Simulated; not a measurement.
# Bands by layer and vacuum level of bilayer GaS, part 2 of 4

Wanted: the bands by layer, the work function or ionisation potential, and valence spectra of bilayer GaS.

DFT, PBE, plane-wave PAW, default files, scalar-relativistic.

So far, gap on the k-mesh (eV): step 2 (the crystal that the slab is cut from) 1.58.

### 3. Relaxing the atoms

System of this step: GaS. The cell holds 8 atoms: 4 S and 4 Ga. Cell: a = 3.585 Å, b = 3.585 Å, c = 27.400 Å, α = 90.0°, β = 90.0°, γ = 120.0°. It derives from GaS. How the cell was made: sheets cut from a layered crystal; 2 sheets. Regions: L1, 1 atom (1 S); L2, 1 atom (1 Ga); L3, 1 atom (1 Ga); rest, 5 atoms (3 S and 2 Ga). Vacuum lies along c.

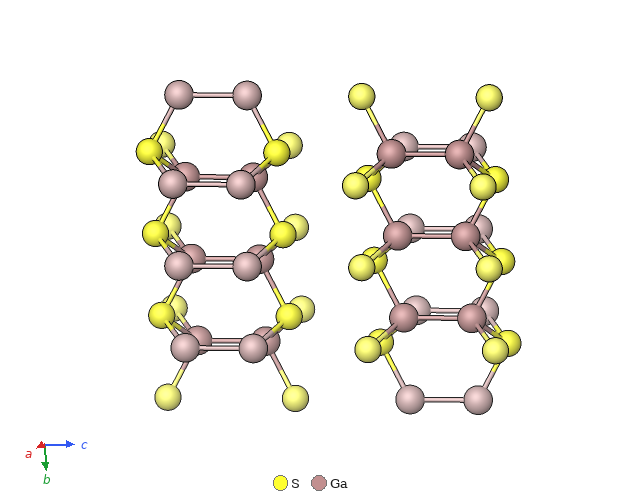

The cell of this step (sulfur yellow, gallium pink). 1×3×1 cells are drawn. Some periodic images of atoms are drawn too.

Levels and vacuum steps follow bond lengths, so the atoms are relaxed first. A dispersion term is on, which sets the spacing of the sheets.

input.yaml

```yaml
crystal:
  lattice:
    - [3.585, 0.0, 0.0]
    - [-1.7925, 3.104701073, 0.0]
    - [0.0, 0.0, 27.4]
  atoms:
    - { symbol: S, position: [0.333333333, 0.666666667, 0.726277372] }
    - { symbol: Ga, position: [0.666666667, 0.333333333, 0.686678832] }
    - { symbol: Ga, position: [0.666666667, 0.333333333, 0.596167883] }
    - { symbol: S, position: [0.333333333, 0.666666667, 0.556569343] }
    - { symbol: S, position: [0.666666667, 0.333333333, 0.443430657] }
    - { symbol: Ga, position: [0.333333333, 0.666666667, 0.403832117] }
    - { symbol: Ga, position: [0.333333333, 0.666666667, 0.313321168] }
    - { symbol: S, position: [0.666666667, 0.333333333, 0.273722628] }
kpoints:
  mp_grid: { grid: [6, 6, 1] }
scf:
  occupations: { method: fermi_dirac, width: 0.02 }
  n_extra_bands: 8
hamiltonian:
  xc: pbe
  pseudopotentials: { kind: paw }
  dispersion: d3bj
output:
  forces: true
  write_potential: true
  volumetric_format: []
relax:
  f_tol: 0.03
  max_steps: 45
  cell: { fix: [c, alpha, beta] }
```

Started as:

```bash
> dft run input.yaml --threads 4 --pin off --max-ram 8192MiB --backend cpu --events-out ev --progress --plain --runs-dir out
```

Numbers of over 12 decimals in the logs are rounded to 6 here.

Output:

```text
[...]
Crystal: 8 atoms, lattice volume = 304.972 Å³
Basis set: ecut = 420 eV, 5857 PW (Γ), exchange–correlation on 48×48×384 points (8 copies of the dense FFT grid, shifted against one another)
Bands: 46, of which v1, the nominal top of the filled ones, is band 38 counted from 1 (37 counted from 0)
Symmetry: 12 space group operations
[...]
k-points: 7 of 36
[...]
SCF iter   1: F=—  HF=-18747.435074 eV  |F-HF|=—  |Δ(HF+E_count)|=         —  Δρ=1.35e-3  dr2=3.70e-2  ethr=1.77e-3  ⟨swp⟩=8.0  Hψ=1347  notcnv=0
[...]
SCF iter   8: F=-18747.428499 eV  HF=-18747.428499 eV  |F-HF|=1.01e-8  |Δ(HF+E_count)|=   3.02e-7  Δρ=2.31e-6  dr2=1.54e-8  ethr=1.32e-10  ⟨swp⟩=9.4  Hψ=2343  notcnv=0
SCF 1 converged in 8 iterations: F = -18747.428499 eV  dr2 = 1.54e-8
[...]
relax step   1: F+E_penalty+E_count = -18747.42849940 eV  Δ(F+E_penalty+E_count) = +0.000e0 eV  max|allowed force component| = 2.782e-1 eV/Å  Δτ_max = 0.0000 Å  P = +0.074 GPa  Ω = 304.972 Å³  fix = [c, alpha, beta]  reactions: c -0.367 GPa  (8 SCF iters, dr2 threshold 1.00e-7 eV, accepted)
Crystal: 8 atoms, lattice volume = 305.915 Å³
[...]
iter 1 solved again at ethr=2.46e-6 eV; its pass at ethr=3.10e-3 eV (dr2=1.87e-3 eV) is discarded
[...]
SCF iter   6: F=-18747.435864 eV  HF=-18747.435864 eV  |F-HF|=1.16e-8  |Δ(HF+E_count)|=   5.35e-7  Δρ=5.82e-6  dr2=1.13e-7  ethr=1.05e-9  ⟨swp⟩=10.3  Hψ=2674  notcnv=0
SCF 2 converged in 6 iterations: F = -18747.435864 eV  dr2 = 1.13e-7
relax step   2: F+E_penalty+E_count = -18747.43586394 eV  Δ(F+E_penalty+E_count) = -7.365e-3 eV  max|allowed force component| = 3.822e-2 eV/Å  Δτ_max = 0.0229 Å  P = +0.068 GPa  Ω = 305.915 Å³  energy of the carried Pulay correction = -1.042e-4 eV  fix = [c, alpha, beta]  reactions: c +0.028 GPa  (6 SCF iters, dr2 threshold 8.00e-7 eV, accepted)
Crystal: 8 atoms, lattice volume = 306.025 Å³
Basis set: ecut = 420 eV, 5863 PW (Γ), exchange–correlation on 48×48×384 points (8 copies of the dense FFT grid, shifted against one another)
[...]
SCF iter   7: F=-18747.436095 eV  HF=-18747.436095 eV  |F-HF|=2.25e-8  |Δ(HF+E_count)|=   1.44e-7  Δρ=3.36e-6  dr2=3.54e-8  ethr=1.20e-10  ⟨swp⟩=9.7  Hψ=2495  notcnv=0
SCF 3 converged in 7 iterations: F = -18747.436095 eV  dr2 = 3.54e-8
relax step   3: F+E_penalty+E_count = -18747.43609453 eV  Δ(F+E_penalty+E_count) = -2.306e-4 eV  max|allowed force component| = 2.160e-2 eV/Å  Δτ_max = 0.0345 Å  P = +0.012 GPa  Ω = 306.025 Å³  energy of the carried Pulay correction = -1.163e-4 eV  fix = [c, alpha, beta]  reactions: c +0.014 GPa  (7 SCF iters, dr2 threshold 9.13e-8 eV, accepted)
Basis set: ecut = 420 eV, 5863 PW (Γ), exchange–correlation on 50×50×384 points (8 copies of the dense FFT grid, shifted against one another)
[...]
SCF iter   7: F=-18747.436196 eV  HF=-18747.436196 eV  |F-HF|=9.46e-9  |Δ(HF+E_count)|=   6.74e-9  Δρ=5.14e-8  dr2=4.44e-11  ethr=1.00e-12  ⟨swp⟩=6.4  Hψ=1771  notcnv=0
SCF 4 converged in 7 iterations: F = -18747.436196 eV  dr2 = 4.44e-11
relax step   4: F+E_penalty+E_count = -18747.43619611 eV  Δ(F+E_penalty+E_count) = -1.016e-4 eV  max|allowed force component| = 2.164e-2 eV/Å  Δτ_max = 0.0000 Å  P = +0.012 GPa  Ω = 306.025 Å³  fix = [c, alpha, beta]  reactions: c +0.014 GPa  stress off target by 1.13e-2 GPa on what of the cell is left free  SCF on the basis re-selected at this cell (its energy is not comparable with the rows above)  (7 SCF iters)
basis re-selected at this cell: Δ(F+E_penalty+E_count) = -1.016e-4 eV, ΔP = +0.000 GPa vs the last step (what re-selecting the basis moved, of the pressure what is left beyond the Pulay correction that the steps carried, after the strain that the cell walked since its last selection, with what the two solves' SCF thresholds leave and, on support functions, any second-order correction that the steps lacked; it is no measure of the basis error at this ecutwfc). The dense FFT grid was sized anew with the basis: this SCF ran on 25×25×192 points, the steps before it on 24×24×192, so part of this shift can come from that change (see relax.cell in the input reference). [rest of the remark cut]
WARN: The output density's exchange-correlation potential varies sharply where the density is thin. Do not read a vacuum level from v_tot or v_xc, or from such a field of the output density. On a cell that repeats whose density bears no net charge and no dipole along the vacuum's axis use v_es (v_loc + v_h of the components); under efield.dipole_correction with no amplitude use v_es + v_field, which holds any externa [...]
SCF converged after 7 iterations
Free energy (F): -18747.436196 eV
[...]
Internal energy: -18747.436196 eV  (E = F + TS)
E sigma→0 (E₀):  -18747.436196 eV
Fermi energy:    1.780810 eV
[...]
--- Forces (eV/Å), atoms counted from 1 ---
  atom   1  S      0.00000000    -0.00000000    -0.00877567
  atom   2  Ga     0.00000000     0.00000000     0.01739246
  atom   3  Ga     0.00000000     0.00000000    -0.01797878
  atom   4  S      0.00000000    -0.00000000     0.02163518
  atom   5  S      0.00000000     0.00000000    -0.02163518
  atom   6  Ga     0.00000000    -0.00000000     0.01797878
  atom   7  Ga     0.00000000    -0.00000000    -0.01739246
  atom   8  S      0.00000000     0.00000000     0.00877567
  max |Σ_I F_I| component: 1.85e-17 eV/Å
--- Stress (GPa, compression-positive) ---
        0.011328       0.000000       0.000000
        0.000000       0.011328       0.000000
        0.000000       0.000000       0.013581
  P = ⅓ Tr σ = 0.0121 GPa (0.121 kbar)
--- Band table (eV; the first three rows and the last of 7) ---
  k-point 0: bands = [... 34 lower, -0.2689, -0.2689, 0.0145, 0.7344, 2.9311, 3.3102, 4.0375, 4.1538, ... 4 higher]
  k-point 1: bands = [... 34 lower, -0.6651, -0.6106, 0.2597, 0.7046, 3.9391, 4.0610, 4.2795, 4.4325, ... 4 higher]
  k-point 2: bands = [... 34 lower, -1.2521, -1.1811, -0.0370, 0.0175, 3.0661, 3.3452, 3.5508, 3.7549, ... 4 higher]
  k-point 6: bands = [... 34 lower, -1.2222, -1.2222, -0.8276, -0.8276, 3.0204, 3.2937, 4.3184, 4.3184, ... 4 higher]
--- Relaxed structure (3 steps of the walk, 3 accepted, 1 SCFs on fresh bases) ---
  F+E_penalty+E_count = -18747.43619611 eV   max|allowed force component| = 2.164e-2 eV/Å   (the final SCF, on the basis selected at the relaxed cell)
  cell:  # Å, volume = 306.0247 Å³
    - [3.591184, 0, 0]
    - [-1.795592, 3.110057, 0]
    - [0, 0, 27.4]
  atoms:
    - { symbol: S, position: [0.333333, 0.666667, 0.725130] }
    - { symbol: Ga, position: [0.666667, 0.333333, 0.685234] }
    - { symbol: Ga, position: [0.666667, 0.333333, 0.595892] }
    - { symbol: S, position: [0.333333, 0.666667, 0.556132] }
    - { symbol: S, position: [0.666667, 0.333333, 0.443868] }
    - { symbol: Ga, position: [0.333333, 0.666667, 0.404108] }
    - { symbol: Ga, position: [0.333333, 0.666667, 0.314766] }
    - { symbol: S, position: [0.666667, 0.333333, 0.274870] }
```

Elapsed: 4.9 s, on 4 threads of INTEL XEON PLATINUM 8581C at 2.10GHz (Emerald Rapids), shared host; peak memory 0.81 GiB.

The steps of the relaxation:

```csv
step,energy less that of the first step (eV),largest force component (eV/Å),pressure (GPa),volume (Å³)
1,0.0000,0.2782,0.07,304.97
2,-0.0074,0.0382,0.07,305.92
3,-0.0076,0.0216,0.01,306.02
4*,-0.0077,0.0216,0.01,306.02
```

Relaxation steps marked * repeat the geometry before them on a plane-wave basis chosen anew for their cell, so energy and pressure can jump there.

The run keeps the 12 symmetry operations that it works with, so distortions that break them were not tested.

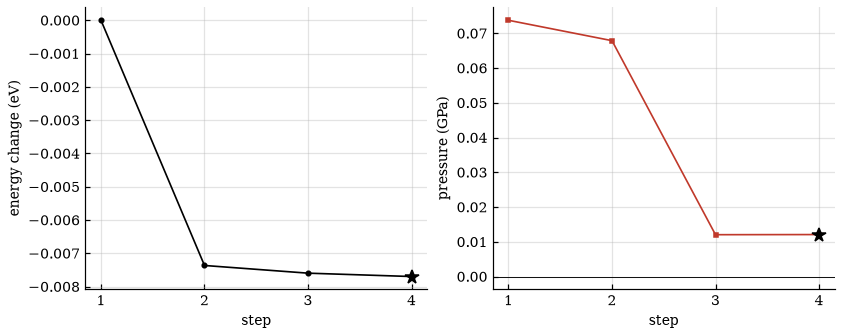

Energy and pressure along the relaxation. Stars mark steps on a basis chosen anew.

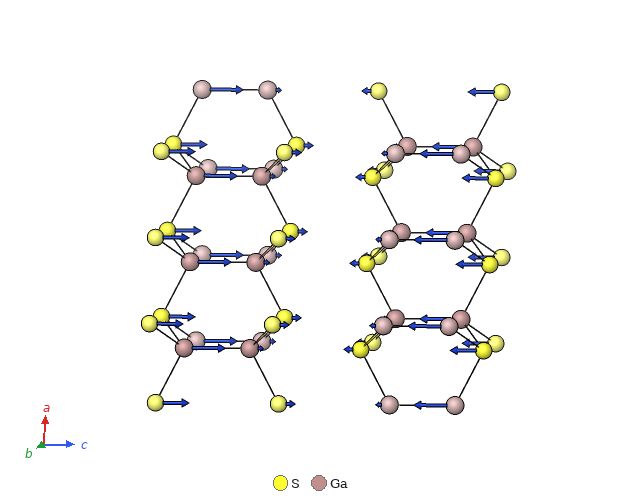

Displacements in the relaxation, exaggerated, measured against the changing cell; the longest in the cell stands for 0.04 Å. 3×1×1 cells are drawn. Some periodic images of atoms are drawn too.

```csv
cell as run,before,after,change
a (Å),3.585,3.591,+0.2 %
b (Å),3.585,3.591,+0.2 %
```

The atoms that moved most (Å, along periodic axes as changes of fractional coordinates times the final cell, across vacuum about the mean position):

```csv
atom,dx,dy,dz,length
Ga7,0.000,0.000,0.040,0.040
Ga2,0.000,0.000,-0.040,0.040
S1,0.000,0.000,-0.031,0.031
S8,0.000,0.000,0.031,0.031
S4,0.000,0.000,-0.012,0.012
S5,0.000,0.000,0.012,0.012
Ga6,0.000,0.000,0.008,0.008
Ga3,0.000,0.000,-0.008,0.008
```

A gap read on the k-mesh alone can miss the band edges.

This step gave:

```
free energy                                                         : -18747.4362 eV
Fermi energy                                                        : 1.781 eV
symmetry operations                                                 : 12
pressure                                                            : 0.01208 GPa
gap on the k-mesh                                                   : 2.098 eV
ionisation potential, upper face                                    : 5.971 eV
upper vacuum level less the lowest empty level (Kohn–Sham affinity) : 3.873 eV
ionisation potential, lower face                                    : 5.971 eV
```

The relaxation ends with a largest force component of 0.022 eV/Å.

### 4. Layer-resolved bands, DOS and potential

The main run: bands along the zone's path, each state's share in the top and middle regions, the DOS and the planar potential.

input.yaml

```yaml
crystal:
  lattice:
    - [3.5911839776, 0.0, 0.0]
    - [-1.7955919888, 3.1100565543, 0.0]
    - [0.0, 0.0, 27.4]
  atoms:
    - { symbol: S, position: [0.3333333333, 0.6666666667, 0.7251300574] }
    - { symbol: Ga, position: [0.6666666667, 0.3333333333, 0.6852340725] }
    - { symbol: Ga, position: [0.6666666667, 0.3333333333, 0.595892485] }
    - { symbol: S, position: [0.3333333333, 0.6666666667, 0.5561323158] }
    - { symbol: S, position: [0.6666666667, 0.3333333333, 0.4438676842] }
    - { symbol: Ga, position: [0.3333333333, 0.6666666667, 0.404107515] }
    - { symbol: Ga, position: [0.3333333333, 0.6666666667, 0.3147659275] }
    - { symbol: S, position: [0.6666666667, 0.3333333333, 0.2748699426] }
kpoints:
  mp_grid: { grid: [12, 12, 1] }
scf:
  occupations: { method: fermi_dirac, width: 0.02 }
  n_extra_bands: 11
hamiltonian:
  xc: pbe
  pseudopotentials: { kind: paw }
output:
  forces: true
  write_potential: true
  volumetric_format: []
  efg: { contact_densities: true }
  dos:
    projected: true
    de: 0.05
    e_range: [-30, 12]
    method: { smearing: { sigma: 0.12, scheme: gaussian } }
  eigenstates:
    kpoints:
      - [0.33333333, 0.33333333, 0.0]
      - [0.31666667, 0.31666667, 0.0]
      - [0.3, 0.3, 0.0]
      - [0.28333333, 0.28333333, 0.0]
      - [0.26666667, 0.26666667, 0.0]
      - [0.25, 0.25, 0.0]
      # [... 40 more points ...]
      - [0.36666667, 0.26666667, 0.0]
      - [0.35, 0.3, 0.0]
    e_range: [-8.0, 6.0]
    unfold:
      supercell_matrix: [[1, 0, 0], [0, 1, 0], [0, 0, 1]]
      layers:
        axis: 3
        edges: [0.128884, 0.359437, 0.415432, 0.584568, 0.640562, 0.871115]
```

Output:

```text
[...]
Crystal: 8 atoms, lattice volume = 306.025 Å³
Basis set: ecut = 420 eV, 5863 PW (Γ), exchange–correlation on 50×50×384 points (8 copies of the dense FFT grid, shifted against one another)
Bands: 49, of which v1, the nominal top of the filled ones, is band 38 counted from 1 (37 counted from 0)
Symmetry: 12 space group operations
[...]
k-points: 19 of 144
[...]
SCF iter   1: F=—  HF=-18745.527069 eV  |F-HF|=—  |Δ(HF+E_count)|=         —  Δρ=1.43e-3  dr2=3.67e-2  ethr=1.77e-3  ⟨swp⟩=7.5  Hψ=3897  notcnv=0  defer=9
[...]
SCF iter   8: F=-18745.519854 eV  HF=-18745.519854 eV  |F-HF|=1.13e-8  |Δ(HF+E_count)|=   3.16e-7  Δρ=1.18e-6  dr2=3.68e-9  ethr=1.24e-10  ⟨swp⟩=10.5  Hψ=6698  notcnv=0
SCF 1 converged in 8 iterations: F = -18745.519854 eV  dr2 = 3.68e-9
[...]
NSCF: frozen V_eff on 48 k-points
[...]
SCF converged after 8 iterations
an eigenvalue changed by more than its tolerance at an iteration that met the thresholds in force, so the SCF went on 1 time: the last check found none over its tolerance
Free energy (F): -18745.519854 eV
[...]
Internal energy: -18745.519854 eV  (E = F + TS)
E sigma→0 (E₀):  -18745.519854 eV
Fermi energy:    1.803451 eV
[...]
--- Forces (eV/Å), atoms counted from 1 ---
  atom   1  S      0.00000000     0.00000000     0.07557374
  atom   2  Ga     0.00000000     0.00000000     0.07970622
  atom   3  Ga     0.00000000     0.00000000    -0.01693599
  atom   4  S      0.00000000    -0.00000000     0.03285320
  atom   5  S      0.00000000     0.00000000    -0.03285320
  atom   6  Ga     0.00000000     0.00000000     0.01693599
  atom   7  Ga    -0.00000000     0.00000000    -0.07970622
  atom   8  S      0.00000000     0.00000000    -0.07557374
  max |Σ_I F_I| component: 5.55e-17 eV/Å
[...]
atom   1  S  V_zz =    -5.561908   η = 0.0000   by run symmetry: allowed
            electrostatic potential = -1626.771757 V   contact ρ = 19769.426054 e/Å³
  atom   2  Ga V_zz =    -7.846008   η = 0.0000   by run symmetry: allowed
            electrostatic potential = -4123.332904 V   contact ρ = 187417.977745 e/Å³
  atom   3  Ga V_zz =    -7.835197   η = 0.0000   by run symmetry: allowed
            electrostatic potential = -4123.317045 V   contact ρ = 187418.051140 e/Å³
  atom   4  S  V_zz =    -5.569101   η = 0.0000   by run symmetry: allowed
            electrostatic potential = -1626.754340 V   contact ρ = 19769.542294 e/Å³
  atom   5  S  V_zz =    -5.569101   η = 0.0000   by run symmetry: allowed
            electrostatic potential = -1626.754340 V   contact ρ = 19769.542294 e/Å³
  atom   6  Ga V_zz =    -7.835197   η = 0.0000   by run symmetry: allowed
            electrostatic potential = -4123.317045 V   contact ρ = 187418.051140 e/Å³
  atom   7  Ga V_zz =    -7.846008   η = 0.0000   by run symmetry: allowed
            electrostatic potential = -4123.332904 V   contact ρ = 187417.977745 e/Å³
  atom   8  S  V_zz =    -5.561908   η = 0.0000   by run symmetry: allowed
            electrostatic potential = -1626.771757 V   contact ρ = 19769.426054 e/Å³
--- Band table (eV; the first three rows and the last of 19) ---
  k-point 0: bands = [... 34 lower, -0.2720, -0.2720, 0.0129, 0.7325, 2.9297, 3.3088, 4.0364, 4.1527, ... 7 higher]
  k-point 1: bands = [... 34 lower, -0.4107, -0.3682, 0.1616, 0.7609, 3.3492, 3.6478, 4.4167, 4.5296, ... 7 higher]
  k-point 2: bands = [... 34 lower, -0.6682, -0.6135, 0.2580, 0.7027, 3.9374, 4.0595, 4.2787, 4.4317, ... 7 higher]
  k-point 18: bands = [... 34 lower, -1.2243, -1.2243, -0.8289, -0.8289, 3.0195, 3.2928, 4.3171, 4.3171, ... 7 higher]
```

Elapsed: 9.3 s, on 4 threads; peak memory 0.98 GiB.

Numbers from this step:

| Item | Value |
| --- | --- |
| free energy | -18745.5199 eV |
| Fermi energy | 1.803 eV |
| gap on the k-mesh | 2.070 eV |
| share of occupied states in no projected shell | 0.0034 of the occupied states in the window |
| ionisation potential, upper face | 5.945 eV |
| upper vacuum level less the lowest empty level (Kohn–Sham affinity) | 3.874 eV |
| ionisation potential, lower face | 5.945 eV |

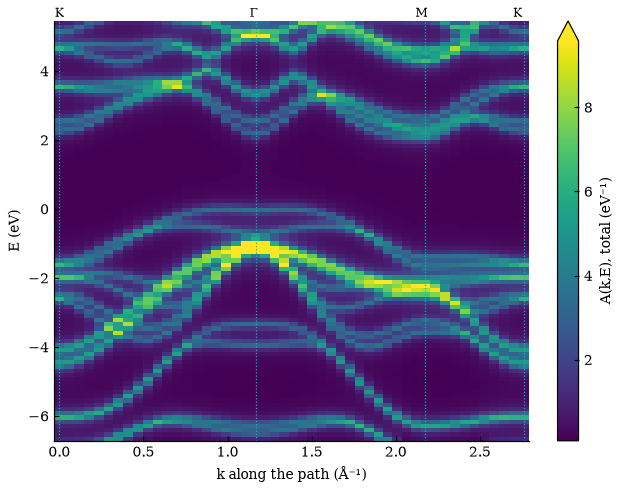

A(k,E), total over k along the path and E. Zero: valence-band maximum.

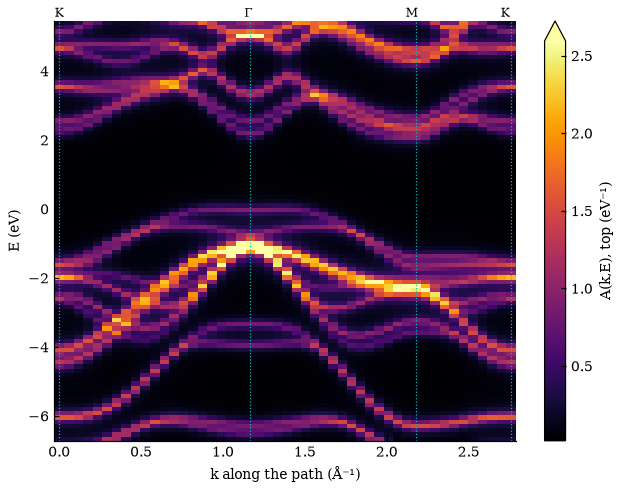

A(k,E), top over k along the path and E. Zero: valence-band maximum.

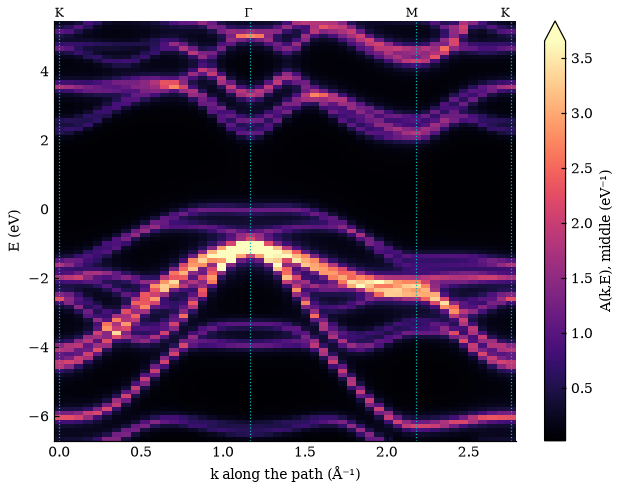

A(k,E), middle over k along the path and E. Zero: valence-band maximum.

Peaks of A(k,E) at the labelled points: for each region the eleven nearest the zero at most, each over 6 % of that point's highest, and the highest may be left out; weight and spread sum the levels within three half widths or 0.3 eV, so near peaks share levels. Peaks of the spectral function, the first 40 of 91 rows:

```csv
point,weight on,E (eV),A (1/eV),weight near the peak,rms spread of levels (eV)
K,total,-4.46,5.283,2,0.057
K,total,-4.08,5.346,2,0.055
K,total,-2.58,6.645,2,0
K,total,-1.98,6.941,2,0
K,total,-1.6,6.826,2,0
K,total,2.26,3.637,2,0.137
K,total,2.52,3.652,2,0.137
K,total,3.56,6.473,2,0
K,total,4.68,6.607,2,0
K,total,5.14,3.594,1,0
K,top,-4.42,1.292,0.786,0.173
K,top,-4.1,1.554,0.559,0.054
K,top,-2.58,1.363,0.402,0
K,top,-1.98,2.165,0.641,0
K,top,-1.6,1.601,0.459,0
K,top,2.26,0.829,0.494,0.136
K,top,2.52,0.971,0.494,0.136
K,top,3.56,1.605,0.496,0
K,top,4.68,1.663,0.503,0
K,top,5.14,0.935,0.262,0
K,middle,-4.52,2.202,0.81,0.055
K,middle,-4.02,1.954,0.702,0.053
K,middle,-2.58,2.475,0.755,0
K,middle,-1.98,1.693,0.476,0
K,middle,-1.6,1.852,0.544,0
K,middle,2.26,0.743,0.36,0.135
K,middle,2.52,0.588,0.36,0.135
K,middle,3.56,1.786,0.555,0
K,middle,4.68,1.212,0.359,0
K,middle,5.14,1.014,0.292,0
Γ,total,-6.26,3.69,2,0.118
Γ,total,-3.94,3.318,1,0
Γ,total,-3.34,3.337,1,0
Γ,total,-1.08,19.15,8,0.068
Γ,total,-0.78,5.318,5,0.122
Γ,total,-0.04,3.471,1,0
Γ,total,2.16,3.476,1,0
Γ,total,2.54,3.545,1,0
Γ,total,3.32,4.91,2,0.058
Γ,total,5.04,11.92,4,0.031
```

[end of part 2 of 4]

[Logs are printed without paths, hosts, clocks, repeated set-up lines and the standing remarks that a program may print on its own settings, such as how far it seeks lower states.]

[Hosts, paths, dates, database ids (printed as entryN), source tags and the programs' standing remarks are cut or masked in the printed files.]

[Maps of the electrostatic potential energy from the program leave out the sawtooth potential of an applied field or a dipole correction, so their vacuum need not be flat; work functions include it.]
